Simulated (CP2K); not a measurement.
# P2 (diphosphorus): PM3

What is the vertical ionisation energy of P2 (diphosphorus) at PM3? 

The results are computed with CP2K 2026.2.

5 further runs of the same task are left out: 5 that didn't finish.

**Measured values to compare with.**

From NIST CCCBDB, for the gas: vertical ionisation energy 10.62 eV.

How close the calculation comes is told below.

## 1. Starting point

The species is P2 (2 atoms), meant as a singlet with charge 0. As SMILES, `P#P`. The bond length is the measured one.

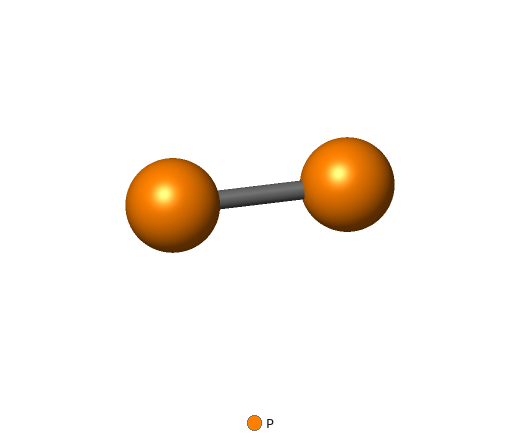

The structure, seen from a chosen angle (phosphorus orange).

## 2. A single-point energy at PM3

The input, molecule.xyz:

```xyz
2

P      0.000000     0.000000     0.000000
P      0.000000     0.000000     1.893400
```

The input, run.inp:

```
&GLOBAL
  PROJECT run
  RUN_TYPE ENERGY
  PRINT_LEVEL MEDIUM
&END GLOBAL

&FORCE_EVAL
  METHOD QS
  &DFT
    CHARGE 0
    MULTIPLICITY 1
    &QS
      METHOD PM3
      EPS_DEFAULT 1.0E-10
      &SE
        &COULOMB
          CUTOFF [angstrom] 50
          RC_RANGE [angstrom] 0
        &END COULOMB
        &EXCHANGE
          CUTOFF [angstrom] 50
          RC_RANGE [angstrom] 0
        &END EXCHANGE
      &END SE
    &END QS
    &POISSON
      PERIODIC NONE
      POISSON_SOLVER ANALYTIC
    &END POISSON
    &SCF
      SCF_GUESS ATOMIC
      EPS_SCF 1.0E-07
      MAX_SCF 80
      ADDED_MOS 8
      &DIAGONALIZATION
        ALGORITHM STANDARD
      &END DIAGONALIZATION
      &MIXING
        METHOD DIRECT_P_MIXING
        ALPHA 0.4
      &END MIXING
    &END SCF
    &PRINT
      &MOMENTS
        PERIODIC F
        REFERENCE COM
        MAX_MOMENT 1
      &END MOMENTS
      &MO ON
        ENERGIES T
        OCCUPATION_NUMBERS T
        NDIGITS 6
        &EACH
          QS_SCF 0
        &END EACH
        ADD_LAST NUMERIC
      &END MO
      &HIRSHFELD OFF
      &END HIRSHFELD
    &END PRINT
  &END DFT
  &SUBSYS
    &CELL
      ABC [angstrom] 12 12 13.9
      PERIODIC NONE
    &END CELL
    &TOPOLOGY
      COORD_FILE_NAME molecule.xyz
      COORD_FILE_FORMAT XYZ
      &CENTER_COORDINATES
      &END CENTER_COORDINATES
    &END TOPOLOGY
  &END SUBSYS
&END FORCE_EVAL
```

Started as:

```sh
OMP_NUM_THREADS=1 cp2k.psmp run.inp > run.out
```

What it wrote:

```text
CP2K| version string:                                       CP2K version 2026.2
[...]
 GLOBAL| Method name                                                        CP2K
[...]
 GLOBAL| Run type                                                         ENERGY
[...]
 *** WARNING in qs_environment.F:2210 :: More added MOs requested than     ***
 *** available. The full set of unoccupied MOs will be used. Use           ***
 *** 'ADDED_MOS -1' to always use all available MOs and to get rid of this ***
[...]
                             - Atoms:                                          2
[...]
                             - Spherical basis functions:                      8
[...]
 Number of electrons:                                                         10
[...]
     1 P_Mix/Diag. 0.40E+00    0.0     1.00000000        -7.4232748323 -7.42E+00
[...]
    12 DIIS/Diag.  0.15E-08    0.0     2.0337E-09        -8.8500726985 -5.36E-10
  *** SCF run converged in    12 steps ***
  Core-core repulsion energy [eV]:                            139.12539400617385
  Core Hamiltonian energy [eV]:                              -349.69515962879012
  Two-electron integral energy [eV]:                          -60.50591946853161
  Electronic energy [eV]:                                    -379.94811936305592
  Total energy [eV]:                                         -240.82272535688207
  Atomic reference energy [eV]:                               242.47239819546576
  Heat of formation [kcal/mol]:                                38.04236241523307
[...]
 SE_DIPOLE| Moment [Debye]          0.00000000       0.00000000       0.00000000
 SE_DIPOLE| Derivative [a.u.]       0.00000000       0.00000000       0.00000000
 ENERGY| Total FORCE_EVAL ( QS ) energy [hartree]             -8.850072698484182
[...]
```

Run time: 0.2 s. Hardware: 1 thread of Arm Neoverse V2, shared host.

## 3. The doublet cation

molecule.xyz is that of step 2.

The input, calc.inp:

```
&GLOBAL
   PROJECT_NAME calc
   RUN_TYPE ENERGY
   PRINT_LEVEL MEDIUM
&END GLOBAL

&FORCE_EVAL
   METHOD QUICKSTEP
   &DFT
      CHARGE 1
      MULTIPLICITY 2
      UKS T
      &QS
         METHOD PM3
         EPS_DEFAULT 1.0E-10
         &SE
            &COULOMB
               CUTOFF [angstrom] 50
               RC_RANGE [angstrom] 0
            &END COULOMB
            &EXCHANGE
               CUTOFF [angstrom] 50
               RC_RANGE [angstrom] 0
            &END EXCHANGE
         &END SE
      &END QS
      &POISSON
         PERIODIC NONE
         POISSON_SOLVER ANALYTIC
      &END POISSON
      &SCF
         SCF_GUESS ATOMIC
         EPS_SCF 1.0E-07
         MAX_SCF 80
         ADDED_MOS 8
         &DIAGONALIZATION
            ALGORITHM STANDARD
         &END DIAGONALIZATION
         &MIXING
            METHOD DIRECT_P_MIXING
            ALPHA 0.4
         &END MIXING
      &END SCF
      &PRINT
         &MOMENTS
            PERIODIC F
            REFERENCE COM
            MAX_MOMENT 1
         &END MOMENTS
         &MO ON
            ENERGIES T
            OCCUPATION_NUMBERS T
            NDIGITS 6
            &EACH
               QS_SCF 0
            &END EACH
            ADD_LAST NUMERIC
         &END MO
         &HIRSHFELD OFF
         &END HIRSHFELD
      &END PRINT
   &END DFT
   ! atoms, cell and kinds
   &SUBSYS
      ! box in angstrom
      &CELL
         ABC 12 12 13.9
         PERIODIC NONE
      &END CELL
      &TOPOLOGY
         COORD_FILE_NAME molecule.xyz
         COORD_FILE_FORMAT XYZ
         &CENTER_COORDINATES
         &END CENTER_COORDINATES
      &END TOPOLOGY
   &END SUBSYS
&END FORCE_EVAL
```

Started as:

```sh
OMP_NUM_THREADS=1 cp2k.psmp calc.inp > calc.out
```

What it wrote:

```text
CP2K| version string:                                       CP2K version 2026.2
[...]
 GLOBAL| Method name                                                        CP2K
[...]
 GLOBAL| Run type                                                         ENERGY
[...]
 *** WARNING in qs_environment.F:2191 :: More ADDED_MOs requested for beta ***
 *** spin than available.                                                  ***
 *** WARNING in qs_environment.F:2210 :: More added MOs requested than     ***
 *** available. The full set of unoccupied MOs will be used. Use           ***
 *** 'ADDED_MOS -1' to always use all available MOs and to get rid of this ***
[...]
                             - Atoms:                                          2
[...]
                             - Spherical basis functions:                      8
[...]
 Number of electrons:                                                          5
[...]
     1 P_Mix/Diag. 0.40E+00    0.0     0.50000000        -6.9947855065 -6.99E+00
[...]
    11 DIIS/Diag.  0.41E-07    0.0     0.00000006        -8.5102965076 -2.15E-13
  *** SCF run converged in    11 steps ***
  Core-core repulsion energy [eV]:                            139.12539400617385
  Core Hamiltonian energy [eV]:                              -319.43003239007561
  Two-electron integral energy [eV]:                         -102.54461323493112
  Electronic energy [eV]:                                    -370.70233900754113
  Total energy [eV]:                                         -231.57694500136731
  Atomic reference energy [eV]:                               242.47239819546576
  Heat of formation [kcal/mol]:                               251.25513943962190
[...]
 SE_DIPOLE| Moment [Debye]         -0.00000000      -0.00000000       0.00000000
 SE_DIPOLE| Derivative [a.u.]       0.00000000       0.00000000       0.00000000
 ENERGY| Total FORCE_EVAL ( QS ) energy [hartree]             -8.510296507598282
[...]
```

Run time: 0.2 s. Hardware: 1 thread of Arm Neoverse V2, shared host.

## 4. Results

Level: PM3.

| quantity | value |
| --- | --- |
| singlet P2: total energy | -8.85007 Eh |
| singlet P2: dipole moment | 0.00 D |
| singlet P2: HOMO energy | -9.26 eV |
| singlet P2: LUMO energy | -2.45 eV |
| singlet P2: HOMO–LUMO gap | 6.81 eV |
| singlet P2: heat of formation | 38.0 kcal/mol |
| doublet cation: total energy | -8.51030 Eh |
| doublet cation: HOMO energy (highest over α and β) | -15.00 eV |
| doublet cation: LUMO energy (lowest over α and β) | -9.23 eV |
| doublet cation: heat of formation | 251.3 kcal/mol |
| vertical ionisation energy (to the doublet cation) | 9.246 eV |

**Reading.** The vertical ionisation energy comes to 9.25 eV (213 kcal/mol). The measured vertical value is 10.62 eV (NIST CCCBDB): this level is 1.37 eV (13 %) too low.
